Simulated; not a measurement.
**Geometry relaxation, with input and output: Ti**

Ti (P6₃/mmc, 4 atoms in the cell), computed with DFT r2SCAN, scalar-relativistic, plane waves, PAW, no spin polarisation.

The structure derives from an entry of the Crystallography Open Database. It belongs to a series of runs on one base structure; here: 0 of 4 Ti sites taken by V, cell and atoms relaxed. Figures and captions count atoms from 1; the log counts them from 0 in places.

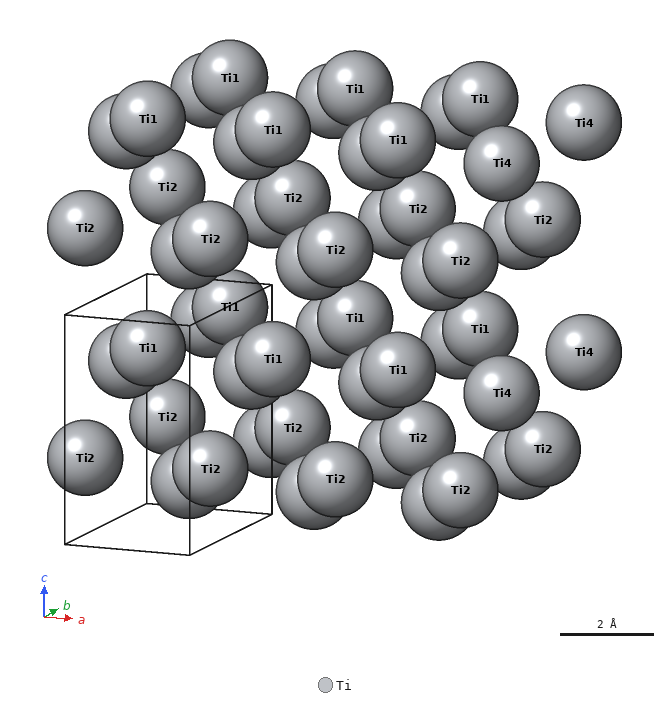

Figure 1. The input geometry (spheres-only view of the cell of the calculation, repeated 3 × 2 × 2, seen slightly off an axis; atoms are numbered from 1 in the order of the input).

The input
```yaml
crystal:
  lattice:
    - [1.4678984717, 2.5424747333, 0.0]
    - [0.0, 0.0, 4.636192907]
    - [4.403695415, -2.5424747333, 0.0]
  atoms:
    - { symbol: Ti, position: [0.5, 0.25, 0.8333333333] }
    - { symbol: Ti, position: [0.0, 0.25, 0.3333333333] }
    - { symbol: Ti, position: [0.5, 0.75, 0.1666666667] }
    - { symbol: Ti, position: [0.0, 0.75, 0.6666666667] }
basis:
  ecutwfc: 500
kpoints:
  mp_grid: { grid: [16, 10, 10] }
hamiltonian:
  xc: r2scan
scf:
  occupations: { method: gaussian, width: 0.1 }
output:
  forces: true
  stress: true
  eigenvalues: true
relax:
  adjacent_minimum: "off"
  f_tol: 0.015
  max_steps: 60
  cell: { stress_tol: 0.15 }
```

Run on 1 thread of Arm Neoverse V2, 24 GiB of memory available, shared host.

Launch command:
```bash
dft run input.yaml --threads 1 --pin off --max-ram 2560MiB --backend cpu --events-out ev --progress --plain --runs-dir out
```

Log
```
Engine: dft, aarch64-unknown-linux-gnu
Pseudopotentials: kind: paw
Pseudopotential: Ti, paw, valence charge 12, recommended cutoff 500 eV (meta_gga), Ti.paw
Functional definition: r2SCAN
  parameter k0 = 0.174
  parameter k1 = 0.065
  parameter a1 = 4.9479
  exchange = r2scan_x(k0 = k0, k1 = k1, a1 = a1)
  correlation = r2scan_c
Crystal: 4 atoms, lattice volume = 69.211 Å³
Basis set: ecut = 500 eV, 1761 PW (Γ), exchange–correlation on 96×144×160 points (64 copies of the dense FFT grid, shifted against one another)
Bands: 29, of which v1, the nominal top of the filled ones, is band 24 counted from 1 (23 counted from 0)
Symmetry: 16 space group operations
Space group: P63/mmc (ITA 194), of the structure as read, at distance tolerance 4.1e-5 Å
k-points: 324 of 1600
Non-local potential: Ti, projectors of the file, l = 0: 3, l = 1: 2, l = 2: 3, l = 3: 1
PAW form: soft (Blöchl's): semilocal exchange-correlation on the pseudo side does not see the compensation charge
PAW frozen core: Ti, regenerated for the run's functional (the file was generated under x = pbe(κ = 0.804, μ = 0.2195149727645171), c = pbe(β = 0.06672455060314922))
PAW one-centre angular grid: Ti, 590 points (default); XC on 160 Gauss nodes
Initial density: superposition of atomic densities (neutral atoms: chi_scale 0, normalization atom), corrected by the library's trained network
Initial wavefunctions: pseudopotential atomic-orbital guess
Functional: x = r2scan, c = r2scan; τ floored in thin density (d = 2e-4 eV/Å³)
SCF iter   1: F=—  HF=-10017.399298 eV  |F-HF|=—  |Δ(HF+E_count)|=         —  Δρ=1.67e-2  dr2=1.71e-1  dr2_τ=3.15e-2  ethr=1.77e-3  ⟨swp⟩=4.2  Hψ=36414  notcnv=0
preconditioner: auto → Kerker (q_TF=auto, 2.567 Å⁻¹)  [metal: Δε(μ)=0.005 eV  Ē_g=2.662 eV  σ=0.100 eV  W_gap=0.03  n_scr=20 (ndim 8)  ℏωp=17.9 eV  f_vac=0.000  D(μ)=3.22/eV (n_scr^D=34)]
SCF iter   2: F=—  HF=-10017.486396 eV  |F-HF|=—  |Δ(HF+E_count)|=   8.71e-2  Δρ=6.00e-3  dr2=2.14e-2  dr2_τ=1.61e-3  ethr=3.56e-4  ⟨swp⟩=2.1  Hψ=19511  notcnv=0  defer=105
SCF iter   3: F=—  HF=-10017.486329 eV  |F-HF|=—  |Δ(HF+E_count)|=   6.63e-5  Δρ=2.20e-3  dr2=2.09e-3  dr2_τ=2.50e-4  ethr=4.47e-5  ⟨swp⟩=2.1  Hψ=12552  notcnv=0  defer=105
SCF iter   4: F=—  HF=-10017.488004 eV  |F-HF|=—  |Δ(HF+E_count)|=   1.68e-3  Δρ=4.63e-4  dr2=8.93e-5  dr2_τ=3.34e-6  ethr=4.36e-6  ⟨swp⟩=3.0  Hψ=17061  notcnv=0  defer=105
SCF iter   5: F=—  HF=-10017.488048 eV  |F-HF|=—  |Δ(HF+E_count)|=   4.40e-5  Δρ=5.92e-5  dr2=1.18e-6  dr2_τ=9.56e-8  ethr=1.86e-7  ⟨swp⟩=2.2  Hψ=13269  notcnv=0  defer=105
SCF iter   6: F=-10017.488050 eV  HF=-10017.488050 eV  |F-HF|=2.99e-8  |Δ(HF+E_count)|=   1.89e-6  Δρ=1.14e-5  dr2=4.92e-8  dr2_τ=2.79e-9  ethr=2.08e-10  ⟨swp⟩=6.8  Hψ=37586  notcnv=0
SCF 1 converged in 6 iterations: F = -10017.488050 eV  dr2 = 4.92e-8
  greatest PAW one-centre occupation: 1.000 electrons in one spin orbital (limit 2), on the Ti atom at site 3 (counted from 0), in its partial waves of l = 1
relax step   1: F+E_penalty+E_count = -10017.48805033 eV  Δ(F+E_penalty+E_count) = +0.000e0 eV  max|allowed force component| = 9.377e-5 eV/Å  Δτ_max = 0.0000 Å  P = +0.023 GPa  Ω = 69.211 Å³  (6 SCF iters, dr2 threshold 1.00e-7 eV, accepted)
Initial density: handed on by an earlier stage of this run
Initial wavefunctions: pseudopotential atomic-orbital guess (no wavefunctions were taken with the density)
iter 1 solved again at ethr=1.90e-8 eV; its pass at ethr=3.10e-3 eV (dr2=9.12e-6 eV) is discarded
SCF iter   1: F=—  HF=-10017.488051 eV  |F-HF|=—  |Δ(HF+E_count)|=         —  Δρ=1.14e-5  dr2=4.90e-8  dr2_τ=2.77e-9  ethr=1.90e-8  ⟨swp⟩=3.2  Hψ=59783  notcnv=0
preconditioner: auto → Kerker (q_TF=auto, 2.567 Å⁻¹)  [metal: Δε(μ)=0.002 eV  Ē_g=2.592 eV  σ=0.100 eV  W_gap=0.01  n_scr=20 (ndim 8)  ℏωp=17.9 eV  f_vac=0.000  D(μ)=3.36/eV (n_scr^D=34)]
SCF iter   2: F=—  HF=-10017.488050 eV  |F-HF|=—  |Δ(HF+E_count)|=   3.25e-7  Δρ=7.18e-6  dr2=1.93e-8  dr2_τ=8.62e-10  ethr=1.02e-10  ⟨swp⟩=2.0  Hψ=11357  notcnv=0
SCF iter   3: F=—  HF=-10017.488050 eV  |F-HF|=—  |Δ(HF+E_count)|=   1.91e-8  Δρ=1.14e-6  dr2=5.13e-10  dr2_τ=7.31e-11  ethr=4.02e-11  ⟨swp⟩=3.0  Hψ=17231  notcnv=0
SCF iter   4: F=-10017.488050 eV  HF=-10017.488050 eV  |F-HF|=2.18e-11  |Δ(HF+E_count)|=  5.42e-10  Δρ=3.20e-7  dr2=5.07e-11  dr2_τ=4.03e-12  ethr=1.00e-12  ⟨swp⟩=4.0  Hψ=29070  notcnv=0
SCF 2 converged in 4 iterations: F = -10017.488050 eV  dr2 = 5.07e-11
relax step   2: F+E_penalty+E_count = -10017.48805034 eV  Δ(F+E_penalty+E_count) = -1.279e-8 eV  max|allowed force component| = 9.510e-5 eV/Å  Δτ_max = 0.0000 Å  P = +0.022 GPa  Ω = 69.211 Å³  stress off target by 6.09e-2 GPa  SCF on the basis re-selected at this cell (its energy is not comparable with the rows above)  (4 SCF iters)
```

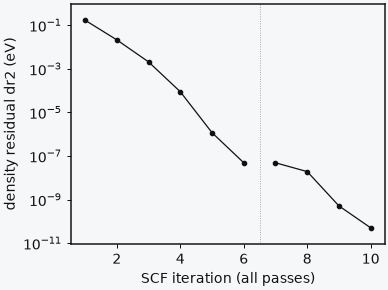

Figure 2. Convergence of the self-consistent field: density residual dr2 against the SCF iteration. The dotted lines part the SCF passes of the relaxation: geometry steps, rejected trials and re-solves on a re-selected basis. The passes take 6 and 4 iterations.

```
basis re-selected at this cell: Δ(F+E_penalty+E_count) = -1.279e-8 eV, ΔP = -0.000 GPa vs the last step (what re-selecting the basis moved, of the pressure what is left beyond the Pulay correction that the steps carried, after the strain that the cell walked since its last selection, with what the two solves' SCF thresholds leave and, on support functions, any second-order correction that the steps lacked; it is no measure of the basis error at this ecutwfc). This SCF's stress stands 6.09e-2 GPa from its target on what of the cell is left free (relax.cell.stress_tol is 1.50e-1 GPa) and its largest allowed force component is 9.51e-5 eV/Å (relax.f_tol is 1.50e-2 eV/Å): within both
SCF converged after 4 iterations
Free energy (F): -10017.488050 eV
Harris-Foulkes:  -10017.488050 eV  (|F-HF|=2.18e-11)
Internal energy: -10017.471237 eV  (E = F + TS)
E sigma→0 (E₀):  -10017.479644 eV
Entropy (-TS):   -0.016813 eV (-4.203 meV/atom)
Fermi energy:    13.480986 eV
--- Per-component energies (eV) ---
  E_band       = -680.041247
  E_kinetic    = 1089.703985
  E_local      = -3229.561883  (includes V_loc(G=0)·N_el)
  E_nonlocal   = 28.940925
  E_hartree    = 1322.685077
  E_xc         = -371.443612
  E_vxc        = -530.888801  (∫ρ·V_xc dr)
  E_paw        = -4226.689687  (= ΣΔE_a)
  E_vpaw       = -720.096848  (= ΣTr[D̂ρ^β])
  E_aug_tail   = 0.000350  (compensation charges beyond the density's cutoff)
  E_vtau       = 36.491209  (kinetic-family band-sum trace: ∫τ·v_τ [+ j·A + Jᵃ·Aᵃ] dr)
  E_ewald      = -4630.092565
  E_core_change = -1.013829  (= ΣΔE_core)
  E_smearing   = -0.016813  (= −TS)
  E_closure    = 0.000000  (closes the sum)
  Σ components = -10017.488050   (vs F -10017.488050, Δ=0.00e0)
--- Forces (eV/Å), atoms counted from 1 ---
  atom   1  Ti     0.00009510    -0.00005491    -0.00000000
  atom   2  Ti     0.00009510    -0.00005491    -0.00000000
  atom   3  Ti    -0.00009510     0.00005491    -0.00000000
  atom   4  Ti    -0.00009510     0.00005491    -0.00000000
  max |Σ_I F_I| component: 1.39e-17 eV/Å
--- Stress (GPa, compression-positive) ---
        0.015059      -0.020465       0.000000
       -0.020465      -0.008571       0.000000
        0.000000       0.000000       0.060947
  P = ⅓ Tr σ = 0.0225 GPa (0.225 kbar)
--- Band table (eV; the first three rows and the last of 324) ---
  k-point 0: bands = ["-45.7801", "-45.6554", "-45.6334", "-45.6078", "-21.3341", "-21.1589", "-21.0270", "-21.0099", "-20.8116", "-20.7702", "-20.6627", "-20.6626", "-20.6305", "-20.5858", "-20.5575", "-20.5575", "6.8221", "10.6030", "10.9447", "11.1801", "11.5302", "12.6309", "14.0719", "14.0809", "14.1833", "14.3336", "14.3337", "14.4637", "14.7539"]
  k-point 1: bands = ["-45.7774", "-45.6596", "-45.6323", "-45.6073", "-21.3282", "-21.1467", "-21.0237", "-21.0162", "-20.8082", "-20.7598", "-20.6746", "-20.6666", "-20.6286", "-20.5882", "-20.5700", "-20.5589", "6.8961", "10.6605", "10.7310", "11.2968", "11.5688", "12.6360", "13.9513", "14.0948", "14.1634", "14.2047", "14.3855", "14.6003", "14.7124"]
  k-point 2: bands = ["-45.7698", "-45.6709", "-45.6294", "-45.6068", "-21.3110", "-21.1111", "-21.0589", "-20.9849", "-20.7983", "-20.7346", "-20.7091", "-20.6781", "-20.6229", "-20.6058", "-20.5956", "-20.5634", "7.1146", "10.2997", "10.8250", "11.4513", "11.6837", "12.6628", "13.6293", "13.8970", "14.1625", "14.2676", "14.5388", "14.5950", "14.6954"]
  k-point 323: bands = ["-45.6316", "-45.6316", "-45.6316", "-45.6316", "-21.2273", "-21.2273", "-21.2273", "-21.2273", "-20.7524", "-20.7524", "-20.7524", "-20.7524", "-20.7218", "-20.7218", "-20.7218", "-20.7218", "10.7859", "10.7859", "10.7859", "10.7859", "12.6029", "12.6029", "12.6029", "12.6029", "14.7314", "14.7314", "14.7314", "14.7314", "15.3760"]
--- Relaxed structure (1 steps of the walk, 1 accepted, 1 SCFs on fresh bases) ---
  F+E_penalty+E_count = -10017.48805034 eV   max|allowed force component| = 9.510e-5 eV/Å   (the final SCF, on the basis selected at the relaxed cell)
  cell:  # Å, volume = 69.2108 Å³
    - [1.467898471696433, 2.54247473330206, 0.0]
    - [0.0, 0.0, 4.636192907]
    - [4.403695414996433, -2.542474733306179, 0.0]
  atoms:
    - { symbol: Ti, position: [0.5, 0.25, 0.8333333333000001] }
    - { symbol: Ti, position: [-2.7755575615628914e-17, 0.25, 0.3333333333] }
    - { symbol: Ti, position: [0.5, 0.75, 0.1666666667] }
    - { symbol: Ti, position: [-1.1102230246251565e-16, 0.75, 0.6666666667000001] }
```

Trajectory as extended XYZ (Å, eV, eV/Å), 2 frames, from step=1 to step=2
```
4
Lattice="1.4679 2.5425 0.0000 0.0000 0.0000 4.6362 4.4037 -2.5425 0.0000" Properties=species:S:1:pos:R:3:forces:R:3 step=1 energy=-10017.48805 pressure_GPa=0.02
Ti    4.4037   -0.8475    1.1590    0.0001  -0.0001   0.0000
Ti    1.4679   -0.8475    1.1590    0.0001  -0.0001   0.0000
Ti    1.4679    0.8475    3.4771   -0.0001   0.0001   0.0000
Ti    2.9358   -1.6950    3.4771   -0.0001   0.0001   0.0000
4
Lattice="1.4679 2.5425 0.0000 0.0000 0.0000 4.6362 4.4037 -2.5425 0.0000" Properties=species:S:1:pos:R:3:forces:R:3 step=2 energy=-10017.48805 pressure_GPa=0.02
Ti    4.4037   -0.8475    1.1590    0.0001  -0.0001   0.0000
Ti    1.4679   -0.8475    1.1590    0.0001  -0.0001   0.0000
Ti    1.4679    0.8475    3.4771   -0.0001   0.0001   0.0000
Ti    2.9358   -1.6950    3.4771   -0.0001   0.0001   0.0000
```

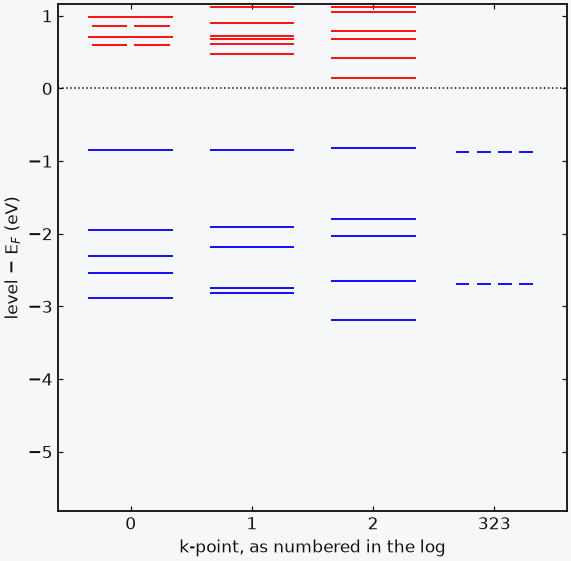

Figure 3. Kohn–Sham levels near the Fermi level (dotted) at the few k-points that the log prints; levels within 0.02 eV of each other stand side by side. The system is metallic on the full mesh.

Summary

```json
{"quantity": "outcome", "value": "converged"}
{"quantity": "space group (tolerance 0.01 Å)", "value": "P6₃/mmc (194)"}
{"quantity": "electrons treated", "value": "48"}
{"quantity": "free energy", "value": "−10017.4881 eV"}
{"quantity": "Fermi energy", "value": "13.481 eV"}
{"quantity": "gap on the k-point mesh", "value": "none (metallic)"}
{"quantity": "pressure", "value": "0.02 GPa"}
{"quantity": "final volume", "value": "69.21 Å³"}
{"quantity": "largest force (length of the vector) at the end", "value": "under 0.001 eV/Å"}
{"quantity": "final cell", "value": "a = 2.936 Å, b = 4.636 Å, c = 5.085 Å, α = 90.00°, β = 90.00°, γ = 90.00°"}
{"quantity": "wall time", "value": "2.3 min"}
{"quantity": "peak memory", "value": "0.96 GiB"}
```
